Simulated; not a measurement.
# Bi2Te2Se: a relaxation, part 2 of 3

The task: find the equilibrium cell of Bi2Te2Se, and whether it has a gap.

DFT PBEsol, scalar-relativistic, plane waves, PAW. Earlier steps stand in the parts before.

### Step 3. Relaxing cell and atoms

File input.yaml:

```yaml
crystal:
  lattice:
    - [2.16096876, 1.2476359, 10.58557125]
    - [-2.16096876, 1.2476359, 10.58557125]
    - [0.0, -2.49527179, 10.58557125]
  atoms:
    - { symbol: Bi, position: [0.60827876, 0.60827876, 0.60827876] }
    - { symbol: Bi, position: [0.39172124, 0.39172124, 0.39172124] }
    - { symbol: Te, position: [0.21959513, 0.21959513, 0.21959513] }
    - { symbol: Te, position: [0.78040487, 0.78040487, 0.78040487] }
    - { symbol: Se, position: [1.0, 0.0, 0.0] }
basis:
  ecutwfc: 420
kpoints:
  mp_grid: { grid: [12, 12, 12] }
hamiltonian:
  xc: pbesol
scf:
  occupations: { method: gaussian, width: 0.02 }
output:
  forces: true
  stress: true
  eigenvalues: true
relax:
  adjacent_minimum: "off"
  f_tol: 0.005
  max_steps: 80
  cell: { stress_tol: 0.05 }
```

The run is started by

```console
$ dft run input.yaml --threads 8 --pin off --max-ram 20480MiB --backend cpu --events-out ev --progress --plain --runs-dir out
```

The program printed:

```text
Warning: RAYON_NUM_THREADS=8 ignored (pool sized by the plan → 8); use --threads N
basis.fft_grid_basis auto: the FFT boxes are laid along the combinations [[1, 0, -1], [0, 1, -1], [0, 0, 1]] of the cell's own vectors, 4.322, 4.322 and 10.876 Å long. The dense box has 30×30×75 points. Along the cell's own vectors, as sized, it would have 75×75×75, 6.25 times as many. Of the 12 symmetry operations that the crystal satisfies within crystal.symmetry.tolerance (time reversal apart; of a slab, those that keep its plane) the dense box along the cell's own vectors carries 12, and the one as laid loses 8 of those. basis.fft_grid_basis: typed keeps the cell's own vectors: state it where this run's energies or levels are differenced outside the engine with another run's, or held beside a run that keeps those vectors.
Engine: dft, x86_64-unknown-linux-gnu
Pseudopotentials: kind: paw
Pseudopotential: Bi, paw, valence charge 15, recommended cutoff 420 eV (normal), Bi.paw
Pseudopotential: Te, paw, valence charge 16, recommended cutoff 420 eV (normal), Te.paw
Pseudopotential: Se, paw, valence charge 16, recommended cutoff 420 eV (normal), Se.paw
Functional definition: PBEsol
  exchange = pbesol_x
  correlation = pbesol_c
Crystal: 5 atoms, lattice volume = 171.239 Å³
Basis set: ecut = 420 eV, 3335 PW (Γ), FFT grids on a1−a3, a2−a3, a3, exchange–correlation on 60×60×150 points (8 copies of the dense FFT grid, shifted against one another)
Bands: 47, of which v1, the nominal top of the filled ones, is band 39 counted from 1 (38 counted from 0)
Symmetry: 12 space group operations
Space group: R-3m (ITA 166), of the structure as read, at distance tolerance 5.6e-5 Å
k-points: 189 of 1728
Non-local potential: Bi, projectors of the file, l = 0: 2, l = 1: 2, l = 2: 2, l = 3: 2
Non-local potential: Te, projectors of the file, l = 0: 2, l = 1: 2, l = 2: 2, l = 3: 2
Non-local potential: Se, projectors of the file, l = 0: 2, l = 1: 2, l = 2: 3, l = 3: 1
PAW form: soft (Blöchl's): semilocal exchange-correlation on the pseudo side does not see the compensation charge
PAW frozen core: Bi, regenerated for the run's functional, and the local potential with it (the file was generated under x = pbe(κ = 0.804, μ = 0.2195149727645171), c = pbe(β = 0.06672455060314922))
PAW frozen core: Te, regenerated for the run's functional, and the local potential with it (the file was generated under x = pbe(κ = 0.804, μ = 0.2195149727645171), c = pbe(β = 0.06672455060314922))
PAW frozen core: Se, regenerated for the run's functional, and the local potential with it (the file was generated under x = pbe(κ = 0.804, μ = 0.2195149727645171), c = pbe(β = 0.06672455060314922))
PAW one-centre angular grid: Bi, 590 points (default); XC on 64 Gauss nodes
PAW one-centre angular grid: Te, 590 points (default); XC on 64 Gauss nodes
PAW one-centre angular grid: Se, 590 points (default); XC on 64 Gauss nodes
Initial density: superposition of atomic densities (neutral atoms: chi_scale 0, normalization atom), corrected by the library's trained network
Initial wavefunctions: pseudopotential atomic-orbital guess
Functional: x = pbesol(κ = 0.804, μ = 0.12345679012345678), c = pbesol(β = 0.046)
SCF iter   1: F=—  HF=-43712.636916 eV  |F-HF|=—  |Δ(HF+E_count)|=         —  Δρ=2.21e-3  dr2=2.14e-2  ethr=1.77e-3  ⟨swp⟩=8.6  Hψ=38027  notcnv=0  defer=10
preconditioner: auto → Resta (q_TF=auto, 2.393 Å⁻¹)  ε∞=4.1  [insulator: Δε(μ)=0.381 eV  Ē_g=8.587 eV  σ=0.020 eV  W_gap=1.00  n_scr=44 (ndim 8)  ℏωp=15.0 eV  f_vac=0.050  D(μ)=0.00/eV (n_scr^D=0)  ε∞_Penn≈4.1]
SCF iter   2: F=—  HF=-43712.629643 eV  |F-HF|=—  |Δ(HF+E_count)|=   7.27e-3  Δρ=1.03e-3  dr2=2.42e-3  ethr=2.75e-5  ⟨swp⟩=3.0  Hψ=17053  notcnv=0  defer=276
SCF iter   3: F=—  HF=-43712.629497 eV  |F-HF|=—  |Δ(HF+E_count)|=   1.46e-4  Δρ=5.16e-4  dr2=7.10e-4  ethr=3.11e-6  ⟨swp⟩=2.6  Hψ=13110  notcnv=0  defer=276
SCF iter   4: F=—  HF=-43712.629569 eV  |F-HF|=—  |Δ(HF+E_count)|=   7.26e-5  Δρ=1.97e-4  dr2=1.64e-4  ethr=9.10e-7  ⟨swp⟩=2.4  Hψ=15600  notcnv=0  defer=276
SCF iter   5: F=—  HF=-43712.629585 eV  |F-HF|=—  |Δ(HF+E_count)|=   1.57e-5  Δρ=8.42e-5  dr2=1.72e-5  ethr=2.10e-7  ⟨swp⟩=2.1  Hψ=13993  notcnv=0  defer=276
SCF iter   6: F=—  HF=-43712.629466 eV  |F-HF|=—  |Δ(HF+E_count)|=   1.19e-4  Δρ=1.80e-5  dr2=9.78e-7  ethr=2.20e-8  ⟨swp⟩=2.0  Hψ=11062  notcnv=0  defer=276
SCF iter   7: F=-43712.629468 eV  HF=-43712.629468 eV  |F-HF|=5.92e-8  |Δ(HF+E_count)|=   1.10e-6  Δρ=6.30e-6  dr2=9.86e-8  ethr=1.28e-10  ⟨swp⟩=10.0  Hψ=50299  notcnv=0
SCF 1 converged in 7 iterations: F = -43712.629468 eV  dr2 = 9.86e-8
relax step   1: F+E_penalty+E_count = -43712.62946761 eV  Δ(F+E_penalty+E_count) = +0.000e0 eV  max|allowed force component| = 4.341e-2 eV/Å  Δτ_max = 0.0000 Å  P = -1.455 GPa  Ω = 171.239 Å³  (7 SCF iters, dr2 threshold 1.00e-7 eV, accepted)
Crystal: 5 atoms, lattice volume = 157.883 Å³
Basis set: ecut = 420 eV, 3077 PW (Γ), FFT grids on a1−a3, a2−a3, a3, exchange–correlation on 60×60×150 points (8 copies of the dense FFT grid, shifted against one another)
Initial density: handed on by an earlier stage of this run
Initial wavefunctions: those handed on with the density
iter 1 solved again at ethr=3.75e-4 eV; its pass at ethr=3.10e-3 eV (dr2=2.92e-1 eV) is discarded
SCF iter   1: F=—  HF=-43712.703207 eV  |F-HF|=—  |Δ(HF+E_count)|=         —  Δρ=5.39e-3  dr2=2.92e-1  ethr=3.75e-4  ⟨swp⟩=1.9  Hψ=44108  notcnv=0
preconditioner: auto → Resta (q_TF=auto, 2.426 Å⁻¹)  ε∞=4.2  [insulator: Δε(μ)=0.279 eV  Ē_g=8.788 eV  σ=0.020 eV  W_gap=1.00  n_scr=42 (ndim 8)  ℏωp=15.6 eV  f_vac=0.015  D(μ)=0.00/eV (n_scr^D=0)  ε∞_Penn≈4.2]
SCF iter   2: F=—  HF=-43712.677981 eV  |F-HF|=—  |Δ(HF+E_count)|=   2.52e-2  Δρ=2.71e-3  dr2=5.10e-2  ethr=3.75e-4  ⟨swp⟩=3.3  Hψ=12314  notcnv=0  defer=2
SCF iter   3: F=—  HF=-43712.672291 eV  |F-HF|=—  |Δ(HF+E_count)|=   5.69e-3  Δρ=1.51e-3  dr2=2.84e-3  ethr=6.53e-5  ⟨swp⟩=3.0  Hψ=11771  notcnv=0  defer=97
SCF iter   4: F=—  HF=-43712.671936 eV  |F-HF|=—  |Δ(HF+E_count)|=   3.55e-4  Δρ=2.67e-4  dr2=1.20e-4  ethr=3.64e-6  ⟨swp⟩=3.0  Hψ=17548  notcnv=0  defer=110
SCF iter   5: F=—  HF=-43712.671806 eV  |F-HF|=—  |Δ(HF+E_count)|=   1.30e-4  Δρ=9.76e-5  dr2=1.51e-5  ethr=1.53e-7  ⟨swp⟩=2.0  Hψ=16132  notcnv=0  defer=110
SCF iter   6: F=—  HF=-43712.671808 eV  |F-HF|=—  |Δ(HF+E_count)|=   1.52e-6  Δρ=4.29e-5  dr2=2.81e-6  ethr=1.94e-8  ⟨swp⟩=2.0  Hψ=16122  notcnv=0  defer=110
SCF iter   7: F=-43712.671809 eV  HF=-43712.671809 eV  |F-HF|=9.35e-8  |Δ(HF+E_count)|=   1.38e-6  Δρ=8.46e-6  dr2=1.05e-7  ethr=6.41e-10  ⟨swp⟩=6.2  Hψ=41571  notcnv=0
SCF 2 converged in 7 iterations: F = -43712.671809 eV  dr2 = 1.05e-7
relax step   2: F+E_penalty+E_count = -43712.67180933 eV  Δ(F+E_penalty+E_count) = -4.234e-2 eV  max|allowed force component| = 6.281e-2 eV/Å  Δτ_max = 0.1557 Å  P = +0.725 GPa  Ω = 157.883 Å³  energy of the carried Pulay correction = +2.095e-3 eV  (7 SCF iters, dr2 threshold 5.00e-7 eV, accepted)
Crystal: 5 atoms, lattice volume = 159.362 Å³
Basis set: ecut = 420 eV, 3111 PW (Γ), FFT grids on a1−a3, a2−a3, a3, exchange–correlation on 60×60×150 points (8 copies of the dense FFT grid, shifted against one another)
iter 1 solved again at ethr=4.73e-6 eV; its pass at ethr=3.10e-3 eV (dr2=3.69e-3 eV) is discarded
SCF iter   1: F=—  HF=-43712.689714 eV  |F-HF|=—  |Δ(HF+E_count)|=         —  Δρ=7.45e-4  dr2=3.74e-3  ethr=4.73e-6  ⟨swp⟩=3.0  Hψ=51862  notcnv=0
preconditioner: auto → Resta (q_TF=auto, 2.422 Å⁻¹)  ε∞=4.2  [insulator: Δε(μ)=0.147 eV  Ē_g=8.759 eV  σ=0.020 eV  W_gap=1.00  n_scr=42 (ndim 8)  ℏωp=15.6 eV  f_vac=0.017  D(μ)=0.00/eV (n_scr^D=0)  ε∞_Penn≈4.2]
SCF iter   2: F=—  HF=-43712.689190 eV  |F-HF|=—  |Δ(HF+E_count)|=   5.24e-4  Δρ=4.76e-4  dr2=8.21e-4  ethr=4.73e-6  ⟨swp⟩=2.0  Hψ=10329  notcnv=0
SCF iter   3: F=—  HF=-43712.689091 eV  |F-HF|=—  |Δ(HF+E_count)|=   9.96e-5  Δρ=2.49e-4  dr2=2.80e-4  ethr=1.05e-6  ⟨swp⟩=2.2  Hψ=12698  notcnv=0
SCF iter   4: F=—  HF=-43712.688939 eV  |F-HF|=—  |Δ(HF+E_count)|=   1.51e-4  Δρ=7.14e-5  dr2=1.24e-5  ethr=3.59e-7  ⟨swp⟩=2.0  Hψ=9907  notcnv=0
SCF iter   5: F=—  HF=-43712.688941 eV  |F-HF|=—  |Δ(HF+E_count)|=   1.56e-6  Δρ=2.34e-5  dr2=7.00e-7  ethr=1.59e-8  ⟨swp⟩=2.0  Hψ=16254  notcnv=0
SCF iter   6: F=-43712.688941 eV  HF=-43712.688941 eV  |F-HF|=9.21e-8  |Δ(HF+E_count)|=   2.16e-7  Δρ=8.66e-6  dr2=1.64e-7  ethr=6.41e-10  ⟨swp⟩=7.0  Hψ=41247  notcnv=0
SCF 3 converged in 6 iterations: F = -43712.688941 eV  dr2 = 1.64e-7
relax step   3: F+E_penalty+E_count = -43712.68894112 eV  Δ(F+E_penalty+E_count) = -1.713e-2 eV  max|allowed force component| = 5.168e-2 eV/Å  Δτ_max = 0.0100 Å  P = +0.214 GPa  Ω = 159.362 Å³  energy of the carried Pulay correction = +1.854e-3 eV  (6 SCF iters, dr2 threshold 5.00e-7 eV, accepted)
[... 13 lines left out ...]
relax step   4: F+E_penalty+E_count = -43712.69302421 eV  Δ(F+E_penalty+E_count) = -4.083e-3 eV  max|allowed force component| = 2.033e-2 eV/Å  Δτ_max = 0.0651 Å  P = +0.046 GPa  Ω = 157.871 Å³  energy of the carried Pulay correction = +2.097e-3 eV  (8 SCF iters, dr2 threshold 3.04e-7 eV, accepted)
[... 12 lines left out ...]
relax step   5: F+E_penalty+E_count = -43712.69341967 eV  Δ(F+E_penalty+E_count) = -3.955e-4 eV  max|allowed force component| = 1.308e-2 eV/Å  Δτ_max = 0.0247 Å  P = -0.040 GPa  Ω = 158.795 Å³  energy of the carried Pulay correction = +1.946e-3 eV  (7 SCF iters, dr2 threshold 2.58e-8 eV, accepted)
[... 10 lines left out ...]
relax step   6: F+E_penalty+E_count = -43712.69350528 eV  Δ(F+E_penalty+E_count) = -8.561e-5 eV  max|allowed force component| = 6.611e-4 eV/Å  Δτ_max = 0.0038 Å  P = -0.002 GPa  Ω = 158.595 Å³  energy of the carried Pulay correction = +1.979e-3 eV  (6 SCF iters, dr2 threshold 1.07e-8 eV, accepted)
Basis set: ecut = 420 eV, 3105 PW (Γ), FFT grids on a1−a3, a2−a3, a3, exchange–correlation on 60×60×144 points (8 copies of the dense FFT grid, shifted against one another)
Initial wavefunctions: pseudopotential atomic-orbital guess (no wavefunctions were taken with the density)
iter 1 solved again at ethr=2.59e-7 eV; its pass at ethr=3.10e-3 eV (dr2=2.02e-4 eV) is discarded
SCF iter   1: F=—  HF=-43712.691611 eV  |F-HF|=—  |Δ(HF+E_count)|=         —  Δρ=8.00e-5  dr2=1.76e-6  ethr=2.59e-7  ⟨swp⟩=4.0  Hψ=63496  notcnv=0
preconditioner: auto → Resta (q_TF=auto, 2.424 Å⁻¹)  ε∞=4.2  [insulator: Δε(μ)=0.031 eV  Ē_g=8.747 eV  σ=0.020 eV  W_gap=0.73  n_scr=42 (ndim 8)  ℏωp=15.6 eV  f_vac=0.014  D(μ)=0.04/eV (n_scr^D=0)  ε∞_Penn≈4.2]
SCF iter   2: F=—  HF=-43712.691614 eV  |F-HF|=—  |Δ(HF+E_count)|=   2.57e-6  Δρ=4.09e-5  dr2=4.57e-7  ethr=2.25e-9  ⟨swp⟩=2.1  Hψ=15935  notcnv=0
SCF iter   3: F=—  HF=-43712.691614 eV  |F-HF|=—  |Δ(HF+E_count)|=   3.39e-7  Δρ=7.44e-6  dr2=2.29e-8  ethr=5.85e-10  ⟨swp⟩=2.0  Hψ=13781  notcnv=0
SCF iter   4: F=—  HF=-43712.691614 eV  |F-HF|=—  |Δ(HF+E_count)|=   8.34e-9  Δρ=1.54e-6  dr2=1.93e-9  ethr=2.93e-11  ⟨swp⟩=2.0  Hψ=16255  notcnv=0
SCF iter   5: F=—  HF=-43712.691614 eV  |F-HF|=—  |Δ(HF+E_count)|=  4.07e-10  Δρ=2.98e-7  dr2=5.59e-10  ethr=2.48e-12  ⟨swp⟩=2.0  Hψ=16255  notcnv=0
SCF iter   6: F=—  HF=-43712.691614 eV  |F-HF|=—  |Δ(HF+E_count)|=  5.82e-11  Δρ=1.50e-7  dr2=6.11e-11  ethr=1.00e-12  ⟨swp⟩=1.2  Hψ=8984  notcnv=0
SCF iter   7: F=-43712.691614 eV  HF=-43712.691614 eV  |F-HF|=0.00e0  |Δ(HF+E_count)|=    0.00e0  Δρ=4.43e-8  dr2=3.52e-12  ethr=1.00e-12  ⟨swp⟩=4.2  Hψ=27823  notcnv=0
SCF 7 converged in 7 iterations: F = -43712.691614 eV  dr2 = 3.52e-12
relax step   7: F+E_penalty+E_count = -43712.69161397 eV  Δ(F+E_penalty+E_count) = +1.891e-3 eV  max|allowed force component| = 5.769e-4 eV/Å  Δτ_max = 0.0000 Å  P = -0.004 GPa  Ω = 158.595 Å³  stress off target by 9.70e-3 GPa  SCF on the basis re-selected at this cell (its energy is not comparable with the rows above)  (7 SCF iters)
basis re-selected at this cell: Δ(F+E_penalty+E_count) = +1.891e-3 eV, ΔP = -0.002 GPa vs the last step (what re-selecting the basis moved, of the pressure what is left beyond the Pulay correction that the steps carried, after the strain that the cell walked since its last selection, with what the two solves' SCF thresholds leave and, on support functions, any second-order correction that the steps lacked; it is no measure of the basis error at this ecutwfc). The dense FFT grid was sized anew with the basis: this SCF ran on 30×30×72 points, the steps before it on 30×30×75, so part of this shift can come from that change (see relax.cell in the input reference). This SCF's stress stands 9.70e-3 GPa from its target on what of the cell is left free (relax.cell.stress_tol is 5.00e-2 GPa) and its largest allowed force component is 5.77e-4 eV/Å (relax.f_tol is 5.00e-3 eV/Å): within both
SCF converged after 7 iterations
Free energy (F): -43712.691614 eV
Harris-Foulkes:  -43712.691614 eV  (|F-HF|=0.00e0)
Internal energy: -43712.691607 eV  (E = F + TS)
E sigma→0 (E₀):  -43712.691610 eV
Entropy (-TS):   -0.000007 eV (-0.001 meV/atom)
Fermi energy:    9.289365 eV
--- Per-component energies (eV) ---
  E_band       = -1105.698748
  E_kinetic    = 1083.566604
  E_local      = -8224.427558  (includes V_loc(G=0)·N_el)
  E_nonlocal   = -81.682224
  E_hartree    = 3914.689364
  E_xc         = -651.902539
  E_vxc        = -596.054900  (∫ρ·V_xc dr)
  E_paw        = -32055.323276  (= ΣΔE_a)
  E_vpaw       = -1116.477552  (= ΣTr[D̂ρ^β])
  E_aug_tail   = -0.001876  (compensation charges beyond the density's cutoff)
  E_ewald      = -7699.547686
  E_core_change = 1.937585  (= ΣΔE_core)
  E_smearing   = -0.000007  (= −TS)
  E_closure    = 0.000000  (closes the sum)
  Σ components = -43712.691614   (vs F -43712.691614, Δ=0.00e0)
--- Forces (eV/Å), atoms counted from 1 ---
  atom   1  Bi     0.00000000    -0.00000000    -0.00057690
  atom   2  Bi    -0.00000000     0.00000000     0.00057690
  atom   3  Te     0.00000000    -0.00000000    -0.00034590
  atom   4  Te    -0.00000000     0.00000000     0.00034590
  atom   5  Se    -0.00000000     0.00000000    -0.00000000
  max |Σ_I F_I| component: 4.63e-18 eV/Å
--- Stress (GPa, compression-positive) ---
       -0.001707       0.000000      -0.000000
        0.000000      -0.001707      -0.000000
       -0.000000      -0.000000      -0.009698
  P = ⅓ Tr σ = -0.0044 GPa (-0.044 kbar)
--- Band table (eV; the first three rows and the last of 189) ---
  k-point 0: bands = ["-38.2494", "-38.2477", "-38.2477", "-38.2366", "-38.2366", "-27.3316", "-27.3316", "-27.3267", "-27.3259", "-27.3256", "-27.3256", "-27.3232", "-27.3232", "-27.3216", "-27.3216", "-13.8405", "-13.8405", "-13.8373", "-13.8373", "-13.8285", "-13.8266", "-13.8253", "-13.8253", "-13.8200", "-13.8200", "-4.8289", "-3.5014", "-2.8470", "0.3766", "0.5108", "6.8251", "7.0830", "7.0830", "7.2365", "7.7814", "7.7814", "8.3429", "8.3429", "9.2737", "9.3050", "10.1276", "10.1276", "11.2208", "11.5981", "11.5981", "14.7404", "14.8513"]
  k-point 1: bands = ["-38.2494", "-38.2477", "-38.2477", "-38.2366", "-38.2366", "-27.3316", "-27.3316", "-27.3266", "-27.3263", "-27.3256", "-27.3253", "-27.3231", "-27.3230", "-27.3216", "-27.3216", "-13.8413", "-13.8394", "-13.8379", "-13.8364", "-13.8280", "-13.8267", "-13.8253", "-13.8250", "-13.8205", "-13.8198", "-4.7716", "-3.4450", "-2.8054", "0.3104", "0.4768", "6.3427", "6.7571", "6.9060", "7.3649", "7.7782", "7.8862", "8.1021", "8.1468", "8.7221", "9.9556", "10.4246", "10.7320", "11.3004", "11.4365", "11.5612", "14.3561", "14.6352"]
  k-point 2: bands = ["-38.2494", "-38.2477", "-38.2477", "-38.2366", "-38.2366", "-27.3316", "-27.3315", "-27.3268", "-27.3263", "-27.3256", "-27.3250", "-27.3231", "-27.3227", "-27.3216", "-27.3214", "-13.8438", "-13.8398", "-13.8369", "-13.8340", "-13.8283", "-13.8260", "-13.8249", "-13.8236", "-13.8212", "-13.8194", "-4.6032", "-3.2808", "-2.6861", "0.0925", "0.3776", "5.8216", "6.0592", "6.5726", "6.5787", "7.6132", "7.8437", "8.0630", "8.1794", "8.5441", "10.3964", "10.9243", "10.9318", "11.3433", "11.5531", "12.2056", "13.6672", "14.5408"]
  k-point 188: bands = ["-38.2494", "-38.2477", "-38.2477", "-38.2366", "-38.2366", "-27.3316", "-27.3316", "-27.3267", "-27.3259", "-27.3256", "-27.3256", "-27.3232", "-27.3232", "-27.3216", "-27.3216", "-13.8405", "-13.8405", "-13.8373", "-13.8373", "-13.8285", "-13.8267", "-13.8253", "-13.8253", "-13.8200", "-13.8200", "-4.7909", "-3.7492", "-2.4643", "-0.3957", "1.1772", "6.4215", "7.0749", "7.0749", "7.7819", "8.0040", "8.0040", "8.0400", "8.0400", "8.5223", "10.0587", "10.5154", "10.5154", "11.0302", "11.2076", "11.2076", "14.3261", "15.1256"]
--- Relaxed structure (6 steps of the walk, 6 accepted, 1 SCFs on fresh bases) ---
  F+E_penalty+E_count = -43712.69161397 eV   max|allowed force component| = 5.769e-4 eV/Å   (the final SCF, on the basis selected at the relaxed cell)
  cell:  # Å, volume = 158.5951 Å³
    - [2.1440203336349115, 1.2378507183402556, 9.959588847200177]
    - [-2.1440203336349115, 1.2378507183402556, 9.959588847200177]
    - [-3.292266494209996e-33, -2.4757014319761863, 9.959588847784865]
  atoms:
    - { symbol: Bi, position: [0.6056305909431581, 0.6056305909431581, 0.6056305909431582] }
    - { symbol: Bi, position: [0.3943694090568421, 0.3943694090568421, 0.39436940905684204] }
    - { symbol: Te, position: [0.2131767929947835, 0.2131767929947835, 0.21317679299478348] }
    - { symbol: Te, position: [0.7868232070052166, 0.7868232070052166, 0.7868232070052166] }
    - { symbol: Se, position: [1.0, 0.0, 0.0] }
```

Wall time 2.9 min (8 threads of AMD EPYC (Zen 3), shared host); peak memory 1.5 GiB.

The steps of the relaxation:

| step | E - E(step 1) (eV/cell) | largest force component (eV/Å) | pressure (GPa) | volume (Å³) |
| --- | --- | --- | --- | --- |
| 1 | 0.0000 | 0.0434 | -1.45 | 171.24 |
| 2 | -0.0423 | 0.0628 | 0.72 | 157.88 |
| 3 | -0.0595 | 0.0517 | 0.21 | 159.36 |
| 4 | -0.0636 | 0.0203 | 0.05 | 157.87 |
| 5 | -0.0640 | 0.0131 | -0.04 | 158.80 |
| 6 | -0.0640 | 0.0007 | 0.00 | 158.60 |
| 7 | -0.0621 | 0.0006 | 0.00 | 158.60 |

Step 1 is the start. Step 7 repeats the geometry before it on a plane-wave basis chosen anew for that cell, so its energy need not be comparable with the rows above.

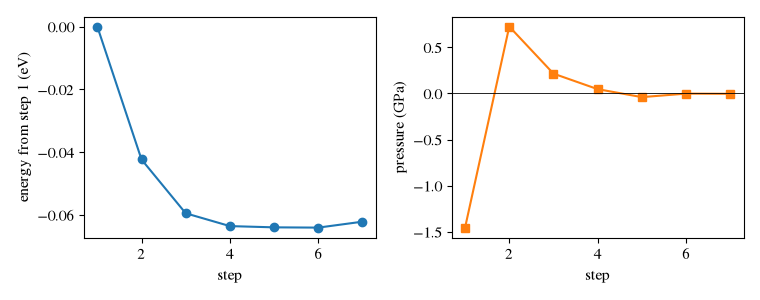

Energy and pressure along the relaxation.

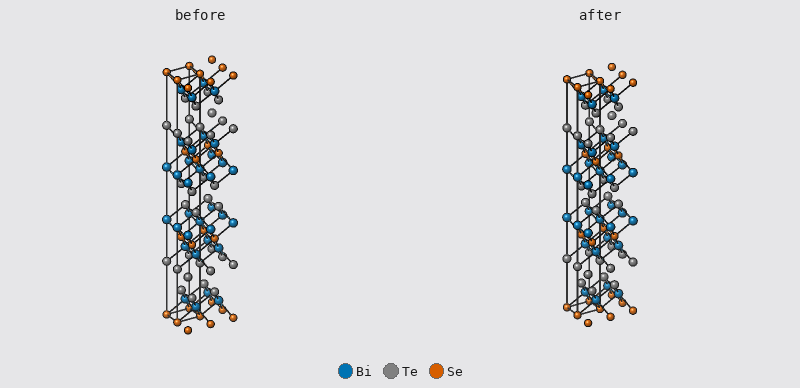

The structure before (left) and after (right) the relaxation, drawn at the same scale.

Lengths and angles in the start's conventional setting:

|  | before | after | change |
| --- | --- | --- | --- |
| a (Å) | 4.322 | 4.288 | -0.8 % |
| b (Å) | 4.322 | 4.288 | -0.8 % |
| c (Å) | 31.757 | 29.879 | -5.9 % |
| volume (Å³/atom) | 34.25 | 31.72 | -7.4 % |
| shortest distance (Å) | 3.052 | 3.041 | -0.4 % |
| space group (0.01 Å) | R-3m | R-3m | same |

Forces and stress were held to the start's 12 operations: a distortion of lower symmetry was not tested.

[end of part 2 of 3]
